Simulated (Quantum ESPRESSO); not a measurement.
# AlP under biaxial strain, [111] free

How do the gap, the valleys and the masses of AlP change in a film strained to its substrate, grown along [111]? The cell was relaxed beforehand at this level; its volume lies 3.1 % over that of the starting entry.

Main program and level: Quantum ESPRESSO 7.5; DFT PBE, scalar-relativistic, plane waves, PseudoDojo norm-conserving pseudopotentials, table sr-pbe-0.4.1-standard.

The database entry behind the starting cell differs from later determinations by our own check (0.1 to 0.3 % short, probably kX units), so it need not match the best structure at ambient conditions.

**1. Starting point**

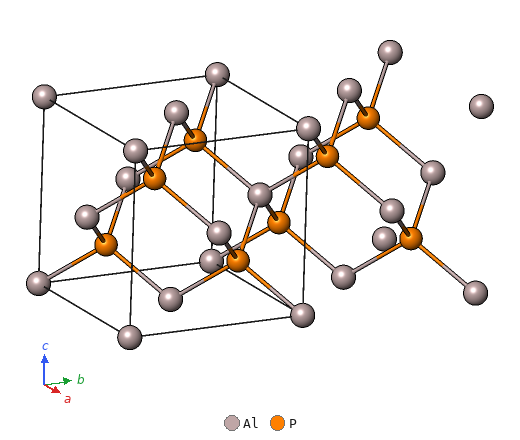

The starting structure, seen slightly off an axis (aluminium light grey, phosphorus orange). 1×2×1 cells are drawn. This picture shows the conventional cell, with its axes. Bonds to atoms that aren't drawn are left out. Some periodic images of atoms are drawn too.

**2. Ground state**

The ground state of the cell from which the strained cells are made.

scf.in

```
&control
   calculation = 'scf'
   prefix = 'x'
   outdir = './tmp'
   pseudo_dir = './pseudo'
   tprnfor = .true.
   tstress = .true.
/
&system
   ibrav = 0
   nat = 2
   ntyp = 2
   ecutwfc = 44.0
   occupations = 'fixed'
   nbnd = 6
/
&electrons
   conv_thr = 1.0d-12
   mixing_beta = 0.7
   electron_maxstep = 100
/
ATOMIC_SPECIES
 Al     26.9815  Al.upf
 P      30.9738  P.upf
CELL_PARAMETERS angstrom
     0.000000000    2.753226799    2.753226799
     2.753226799    0.000000000    2.753226799
     2.753226799    2.753226799    0.000000000
ATOMIC_POSITIONS crystal
 Al     0.000000000   0.000000000   0.000000000
 P      0.750000000   0.750000000   0.750000000
K_POINTS automatic
 8 8 8 0 0 0
```

On the command line:

```
$ OMP_NUM_THREADS=1 mpirun -n 4 pw.x -nk 4 -in scf.in > scf.out
```

Output:

```text
Program PWSCF v.7.5

     This program is part of the open-source Quantum ESPRESSO suite
     for quantum simulation of materials; please cite
         "P. Giannozzi et al., J. Phys.:Condens. Matter 21 395502 (2009);
         "P. Giannozzi et al., J. Phys.:Condens. Matter 29 465901 (2017);
         "P. Giannozzi et al., J. Chem. Phys. 152 154105 (2020);
     in publications or presentations arising from this work. More details at

     Message from routine setup:
[...]
Total force =     0.000000     Total SCF correction =     0.000000

     Computing stress (Cartesian axis) and pressure

          total   stress  (Ry/bohr**3)                   (kbar)     P=        0.02
[...]
-0.00000000   0.00000015   0.00000000           -0.00        0.02        0.00
   0.00000000   0.00000000   0.00000015            0.00        0.00        0.02

     Writing all to output data dir ./tmp/x.save/ :
     XML data file, charge density, pseudopotentials, collected wavefunctions

   JOB DONE.
[key lines of the parts left out:]
!    total energy              =     -18.57755176 Ry
convergence has been achieved in  13 iterations
```

Elapsed: 2 s, on 4 MPI ranks of Arm Neoverse V2, shared host; peak memory 0.08 GiB; 7.5 s of CPU time.

This step gave:

| Quantity | Value |
| --- | --- |
| free energy | -252.7605 eV |
| energy per atom | -126.3802 eV |
| volume per atom | 20.87 Å³ |
| pressure | 0.002 GPa |
| gap on the ground-state mesh | 1.625 eV |

At this level the gap is 1.63 eV on the k-mesh of the self-consistent run, which can miss the band edges.

**3. Cell, strain +0 %**

The unstrained member of the series.

Edit scf.in of step 2 so:

```diff
@@ -13,7 +13,8 @@
    ecutwfc = 44.0
-   occupations = 'fixed'
-   nbnd = 6
+   occupations = 'smearing'
+   smearing = 'gaussian'
+   degauss = 0.001
 /
 &electrons
-   conv_thr = 1.0d-12
+   conv_thr = 1.0d-10
    mixing_beta = 0.7
```

Output:

```text
[banner, memory and clock lines left out]
Program PWSCF v.7.5

     Message from routine setup:
     using ibrav=0 with symmetry is DISCOURAGED, use correct ibrav instead

     G-vector sticks info

     bravais-lattice index     =            0
     lattice parameter (alat)  =       7.3579  a.u.
     unit-cell volume          =     281.6778 (a.u.)^3
     number of atoms/cell      =            2
     number of atomic types    =            2
[...]
Total force =     0.000000     Total SCF correction =     0.000000

     Computing stress (Cartesian axis) and pressure

          total   stress  (Ry/bohr**3)                   (kbar)     P=        0.02
   0.00000016  -0.00000000   0.00000000            0.02       -0.00        0.00
  -0.00000000   0.00000016   0.00000000           -0.00        0.02        0.00
   0.00000000   0.00000000   0.00000016            0.00        0.00        0.02

     XML data file, charge density, pseudopotentials, collected wavefunctions
[key lines of the parts left out:]
!    total energy              =     -18.57755176 Ry
the Fermi energy is     5.9307 ev
convergence has been achieved in   8 iterations
```

Run time: 1.7 s. Hardware: 4 MPI ranks; peak memory 0.08 GiB.

The pressure is 0.00 GPa.

The run ends at a pressure of 0.00 GPa.

**4. Band edges, strain +0 %**

Central differences along 13 directions give the curvature at each extremum. Two step lengths are used, which the caption names.

bands.in

```
&control
  verbosity = 'high'
   calculation = 'bands'
   prefix = 'x'
   outdir = './tmp'
   pseudo_dir = './pseudo'
/
&system
  nbnd = 12
   ibrav = 0
   nat = 2
   ntyp = 2
   ecutwfc = 44.0
   occupations = 'smearing'
   smearing = 'gaussian'
   degauss = 0.001
/
&electrons
  diago_full_acc = .true.
  diago_thr_init = 1.0d-9
   conv_thr = 1.0d-10
   mixing_beta = 0.7
   electron_maxstep = 100
/
ATOMIC_SPECIES
 Al     26.9815  Al.upf
 P      30.9738  P.upf
CELL_PARAMETERS angstrom
     0.000000000    2.753226799    2.753226799
     2.753226799    0.000000000    2.753226799
     2.753226799    2.753226799    0.000000000
ATOMIC_POSITIONS crystal
 Al     0.000000000   0.000000000   0.000000000
 P      0.750000000   0.750000000   0.750000000
K_POINTS crystal
 106
   0.000000000 -0.500000000 -0.500000000 1
   0.000000000 -0.482472414 -0.482472414 1
   0.017527586 -0.500000000 -0.482472414 1
   0.017527586 -0.482472414 -0.500000000 1
   0.012393875 -0.487606125 -0.475212250 1
  -0.012393875 -0.487606125 -0.500000000 1
   0.012393875 -0.475212250 -0.487606125 1
  -0.012393875 -0.500000000 -0.487606125 1
      [... 98 more points cut here ...]
```

On the command line:

```
$ OMP_NUM_THREADS=1 mpirun -n 4 pw.x -nk 4 -in bands.in > bands.out
```

Output:

```text
[banner, memory and clock lines left out]
Program PWSCF v.7.5

     Atomic positions and unit cell read from directory:
     ./tmp/x.save/

     Message from routine setup:
     using ibrav=0 with symmetry is DISCOURAGED, use correct ibrav instead

     G-vector sticks info

     bravais-lattice index     =            0
     lattice parameter (alat)  =       7.3579  a.u.
     unit-cell volume          =     281.6778 (a.u.)^3
     number of atoms/cell      =            2
     number of atomic types    =            2
     number of electrons       =         8.00
[...]
16.5074  16.8241  16.8241  17.4454

          k =-0.7071 0.0248 0.0000 (  1370 PWs)   bands (ev):

    -4.3213  -0.4264   2.7256   2.7285   6.4404   7.2942  15.5439  15.6099
    16.3025  16.6986  16.9562  17.5826

          k =-0.7071 0.0000 0.0248 (  1370 PWs)   bands (ev):

    -4.3213  -0.4264   2.7256   2.7285   6.4404   7.2942  15.5439  15.6099
    16.3025  16.6986  16.9562  17.5826

     [... levels at further points cut ...]
          k = 0.0107-0.0107-0.0107 (  1411 PWs)   bands (ev):

    -6.5707   4.7662   4.7888   4.7888   7.8800   9.3157   9.3189   9.3189
    13.5639  13.5639  14.9259  16.9387

     XML data file, pseudopotentials, collected wavefunctions
```

Run time: 4.9 s. Hardware: 4 MPI ranks; peak memory 0.08 GiB.

Principal masses from central differences at 0.008 and 0.03 1/Å; none where several bands meet, where no mass tensor could be fitted or where the gap at the point is too small for a parabola; 0.04 and 0.08 1/Å away from Γ, extrapolated to zero step, since the plane-wave count jumps with k. Band extrema:

```tsv
band	point	k1	k2	k3	valleys in the zone	degeneracy	E - E_VBM (eV)	direct gap there (eV)	m1 (m_e)	m2 (m_e)	m3 (m_e)	DOS mass of one valley (m_e)	conductivity mass (m_e)	non-parabolicity (1/eV)
conduction	X	0	0.5	0.5	3	1	1.625	3.677	0.252	0.252	0.809	0.372	0.327	-
valence	Γ	0	0	0	1	3	0	3.07	-	-	-	-	-	-
```

The gap is 1.625 eV. Spin–orbit coupling, left out, would remix the top valence bands.

**5. Cell, strain -0.5 %**

The strain in the plane is imposed. The free axis is adjusted in a few runs until its stress vanishes, with the ions relaxed where symmetry leaves them free; the last run is shown.

The cell differs from the one that the last finished run ended in (α 60.0 → 59.7°, β 60.0 → 59.7°, γ 60.0 → 59.7°).

relax.in

```
&control
   calculation = 'relax'
   prefix = 'x'
   outdir = './tmp'
   pseudo_dir = './pseudo'
   tprnfor = .true.
   tstress = .true.
   forc_conv_thr = 1.5d-04
   etot_conv_thr = 1.0d-06
   nstep = 40
/
&system
   ibrav = 0
   nat = 2
   ntyp = 2
   ecutwfc = 44.0
   occupations = 'smearing'
   smearing = 'gaussian'
   degauss = 0.001
/
&electrons
   conv_thr = 1.0d-10
   mixing_beta = 0.7
   electron_maxstep = 100
/
&ions
/
ATOMIC_SPECIES
 Al     26.9815  Al.upf
 P      30.9738  P.upf
CELL_PARAMETERS angstrom
     0.013839553    2.753300218    2.753300218
     2.753300218    0.013839553    2.753300218
     2.753300218    2.753300218    0.013839553
ATOMIC_POSITIONS crystal
 Al     0.000000000   0.000000000   0.000000000
 P      0.750000000   0.750000000   0.750000000
K_POINTS automatic
 8 8 8 0 0 0
```

On the command line:

```
$ OMP_NUM_THREADS=1 mpirun -n 4 pw.x -nk 4 -in relax.in > relax.out
```

Output:

```text
[banner, memory and clock lines left out]
Program PWSCF v.7.5

     Message from routine setup:
     using ibrav=0 with symmetry is DISCOURAGED, use correct ibrav instead

     G-vector sticks info

     bravais-lattice index     =            0
     lattice parameter (alat)  =       7.3582  a.u.
     unit-cell volume          =     279.5764 (a.u.)^3
     number of atoms/cell      =            2
     number of atomic types    =            2
[...]
bfgs converged in   4 scf cycles and   3 bfgs steps
     (criteria: energy <  1.0E-06 Ry, force <  1.5E-04 Ry/Bohr)

     End of BFGS Geometry Optimization

     Final energy             =     -18.5774620593 Ry

     File ./tmp/x.bfgs deleted, as requested
Begin final coordinates

ATOMIC_POSITIONS (crystal)
Al              -0.0003692011       -0.0003692011       -0.0003692011
P                0.7503692011        0.7503692011        0.7503692011
End final coordinates

     XML data file, charge density, pseudopotentials, collected wavefunctions
[key lines of the parts left out:]
!    total energy              =     -18.57746206 Ry
the Fermi energy is     6.0197 ev
convergence has been achieved in   5 iterations
```

Elapsed: 6 s, on 4 MPI ranks; peak memory 0.21 GiB; 24 s of CPU time.

No atom moved by 0.005 Å in the relaxation.

With a free strain of +0.25 %, built into this cell, the stress on the free axis is gone.

**6. Band edges, strain -0.5 %**

bands.in

```
&control
  verbosity = 'high'
   calculation = 'bands'
   prefix = 'x'
   outdir = './tmp'
   pseudo_dir = './pseudo'
/
&system
  nbnd = 12
   ibrav = 0
   nat = 2
   ntyp = 2
   ecutwfc = 44.0
   occupations = 'smearing'
   smearing = 'gaussian'
   degauss = 0.001
/
&electrons
  diago_full_acc = .true.
  diago_thr_init = 1.0d-9
   conv_thr = 1.0d-10
   mixing_beta = 0.7
   electron_maxstep = 100
/
ATOMIC_SPECIES
 Al     26.9815  Al.upf
 P      30.9738  P.upf
CELL_PARAMETERS angstrom
     0.013839553    2.753300218    2.753300218
     2.753300218    0.013839553    2.753300218
     2.753300218    2.753300218    0.013839553
ATOMIC_POSITIONS crystal
 Al    -0.000369201  -0.000369201  -0.000369201
 P      0.750369201   0.750369201   0.750369201
K_POINTS crystal
 159
   0.000000000  0.500000000  0.500000000 1
   0.000088105  0.517528054  0.517528054 1
   0.017528054  0.500088105  0.517528054 1
   0.017528054  0.517528054  0.500088105 1
   0.012456505  0.512456505  0.524788411 1
  -0.012331906  0.512331906  0.500000000 1
   0.012456505  0.524788411  0.512456505 1
  -0.012331906  0.500000000  0.512331906 1
      [... 151 more points cut here ...]
```

On the command line:

```
$ OMP_NUM_THREADS=1 mpirun -n 4 pw.x -nk 4 -in bands.in > bands.out
```

Output:

```text
[banner, memory and clock lines left out]
Program PWSCF v.7.5

     Atomic positions and unit cell read from directory:
     ./tmp/x.save/

     Message from routine setup:
     using ibrav=0 with symmetry is DISCOURAGED, use correct ibrav instead

     G-vector sticks info

     bravais-lattice index     =            0
     lattice parameter (alat)  =       7.3582  a.u.
     unit-cell volume          =     279.5764 (a.u.)^3
     number of atoms/cell      =            2
     number of atomic types    =            2
     number of electrons       =         8.00
[...]
16.6635  16.9213  16.9269  17.5470

          k = 0.7089 0.0230-0.0018 (  1365 PWs)   bands (ev):

    -4.2674  -0.3808   2.7525   2.8120   6.4950   7.3645  15.6680  15.7442
    16.4345  16.7967  17.0777  17.6850

          k = 0.7089-0.0018 0.0230 (  1365 PWs)   bands (ev):

    -4.2674  -0.3808   2.7525   2.8120   6.4950   7.3645  15.6680  15.7442
    16.4345  16.7967  17.0777  17.6850

     [... levels at further points cut ...]
          k = 0.0740 0.0168-0.0289 (  1389 PWs)   bands (ev):

    -6.4972   4.5113   4.7424   4.8128   8.2825   9.3047   9.5193   9.5906
    13.2960  13.6516  15.2760  16.9856

     XML data file, pseudopotentials, collected wavefunctions
```

It took 7.3 s on 4 MPI ranks; peak memory 0.21 GiB.

Principal masses from central differences at 0.008 and 0.03 1/Å; none where several bands meet, where no mass tensor could be fitted or where the gap at the point is too small for a parabola; 0.04 and 0.08 1/Å away from Γ, extrapolated to zero step, since the plane-wave count jumps with k; further search points (duplicates, points on the flank of a listed extremum, points without a mass tensor) are left out. Band extrema:

```tsv
band	point	k1	k2	k3	valleys in the zone	degeneracy	E - E_VBM (eV)	direct gap there (eV)	m1 (m_e)	m2 (m_e)	m3 (m_e)	DOS mass of one valley (m_e)	conductivity mass (m_e)	non-parabolicity (1/eV)
conduction	X	0	0.5	0.5	3	1	1.588	3.646	0.236	0.268	0.801	0.37	0.326	-
valence	Γ	0	0	0	1	2	0	3.107	-	-	-	-	-	-
```

The gap is 1.588 eV, -37 meV against the first member of the series.

**7. Cell, strain +0.5 %**

The cell differs from the one that the last finished run ended in (α 59.7 → 60.3°, β 59.7 → 60.3°, γ 59.7 → 60.3°).

Edit relax.in of step 5 so:

```diff
@@ -31,5 +31,5 @@
 CELL_PARAMETERS angstrom
-     0.013839553    2.753300218    2.753300218
-     2.753300218    0.013839553    2.753300218
-     2.753300218    2.753300218    0.013839553
+    -0.013839553    2.753153380    2.753153380
+     2.753153380   -0.013839553    2.753153380
+     2.753153380    2.753153380   -0.013839553
 ATOMIC_POSITIONS crystal
```

On the command line:

```
$ OMP_NUM_THREADS=1 mpirun -n 4 pw.x -nk 4 -in relax.in > relax.out
```

Output:

```text
[banner, memory and clock lines left out]
Program PWSCF v.7.5

     Message from routine setup:
     using ibrav=0 with symmetry is DISCOURAGED, use correct ibrav instead

     G-vector sticks info

     bravais-lattice index     =            0
     lattice parameter (alat)  =       7.3578  a.u.
     unit-cell volume          =     283.7789 (a.u.)^3
     number of atoms/cell      =            2
     number of atomic types    =            2
[...]
bfgs converged in   4 scf cycles and   3 bfgs steps
     (criteria: energy <  1.0E-06 Ry, force <  1.5E-04 Ry/Bohr)

     End of BFGS Geometry Optimization

     Final energy             =     -18.5774649802 Ry

     File ./tmp/x.bfgs deleted, as requested
Begin final coordinates

ATOMIC_POSITIONS (crystal)
Al               0.0003605250        0.0003605250        0.0003605250
P                0.7496394750        0.7496394750        0.7496394750
End final coordinates

     XML data file, charge density, pseudopotentials, collected wavefunctions
[key lines of the parts left out:]
!    total energy              =     -18.57746498 Ry
the Fermi energy is     5.8479 ev
convergence has been achieved in   5 iterations
```

Elapsed: 5.9 s, on 4 MPI ranks; peak memory 0.21 GiB; 23 s of CPU time.

Hardly anything moved in the relaxation; the energy changed by under 0.2 meV an atom.

With a free strain of -0.25 %, built into this cell, the stress on the free axis is gone.

**8. Band edges, strain +0.5 %**

bands.in

```
&control
  verbosity = 'high'
   calculation = 'bands'
   prefix = 'x'
   outdir = './tmp'
   pseudo_dir = './pseudo'
/
&system
  nbnd = 12
   ibrav = 0
   nat = 2
   ntyp = 2
   ecutwfc = 44.0
   occupations = 'smearing'
   smearing = 'gaussian'
   degauss = 0.001
/
&electrons
  diago_full_acc = .true.
  diago_thr_init = 1.0d-9
   conv_thr = 1.0d-10
   mixing_beta = 0.7
   electron_maxstep = 100
/
ATOMIC_SPECIES
 Al     26.9815  Al.upf
 P      30.9738  P.upf
CELL_PARAMETERS angstrom
    -0.013839553    2.753153380    2.753153380
     2.753153380   -0.013839553    2.753153380
     2.753153380    2.753153380   -0.013839553
ATOMIC_POSITIONS crystal
 Al     0.000360525   0.000360525   0.000360525
 P      0.749639475   0.749639475   0.749639475
K_POINTS crystal
 106
   0.000000000  0.500000000  0.500000000 1
  -0.000088105  0.517527119  0.517527119 1
   0.017527119  0.499911895  0.517527119 1
   0.017527119  0.517527119  0.499911895 1
   0.012331245  0.512331245  0.524787089 1
  -0.012455844  0.512455844  0.500000000 1
   0.012331245  0.524787089  0.512331245 1
  -0.012455844  0.500000000  0.512455844 1
      [... 98 more points cut here ...]
```

On the command line:

```
$ OMP_NUM_THREADS=1 mpirun -n 4 pw.x -nk 4 -in bands.in > bands.out
```

Output:

```text
[banner, memory and clock lines left out]
Program PWSCF v.7.5

     Atomic positions and unit cell read from directory:
     ./tmp/x.save/

     Message from routine setup:
     using ibrav=0 with symmetry is DISCOURAGED, use correct ibrav instead

     G-vector sticks info

     bravais-lattice index     =            0
     lattice parameter (alat)  =       7.3578  a.u.
     unit-cell volume          =     283.7789 (a.u.)^3
     number of atoms/cell      =            2
     number of atomic types    =            2
     number of electrons       =         8.00
[...]
16.3620  16.7218  16.7219  17.3537

          k = 0.7053 0.0266 0.0018 (  1389 PWs)   bands (ev):

    -4.3741  -0.4711   2.6442   2.7023   6.3834   7.2280  15.4037  15.4779
    16.1783  16.5980  16.8372  17.4894

          k = 0.7053 0.0018 0.0266 (  1389 PWs)   bands (ev):

    -4.3741  -0.4711   2.6442   2.7023   6.3834   7.2280  15.4037  15.4779
    16.1783  16.5980  16.8372  17.4894

     [... levels at further points cut ...]
          k = 0.0107-0.0107-0.0107 (  1411 PWs)   bands (ev):

    -6.5984   4.6792   4.7004   4.7568   7.7455   9.2069   9.2095   9.3027
    13.4862  13.4865  14.8065  16.8391

     XML data file, pseudopotentials, collected wavefunctions
```

The job ended after 5.2 s (4 MPI ranks; peak memory 0.21 GiB).

Principal masses from central differences at 0.008 and 0.03 1/Å; none where several bands meet, where no mass tensor could be fitted or where the gap at the point is too small for a parabola; 0.04 and 0.08 1/Å away from Γ, extrapolated to zero step, since the plane-wave count jumps with k. Band extrema:

```tsv
band	point	k1	k2	k3	valleys in the zone	degeneracy	E - E_VBM (eV)	direct gap there (eV)	m1 (m_e)	m2 (m_e)	m3 (m_e)	DOS mass of one valley (m_e)	conductivity mass (m_e)	non-parabolicity (1/eV)
conduction	X	0	0.5	0.5	3	1	1.598	3.645	0.238	0.271	0.815	0.374	0.329	-
valence	Γ	0	0	0	1	1	0	2.965	0.137	1.57	1.57	0.696	0.349	-
```

The gap is 1.598 eV, -27 meV against the first member of the series.

[end of part 1 of 3]

[Launcher and loader lines and one remark on files are left out of these logs.]

[Logs are printed without paths, hosts, clocks, repeated set-up lines and the standing remarks that a program may print on its own settings, such as how far it seeks lower states.]

[Hosts, paths, dates, database ids (printed as entryN), source tags and the programs' standing remarks are cut or masked in the printed files.]
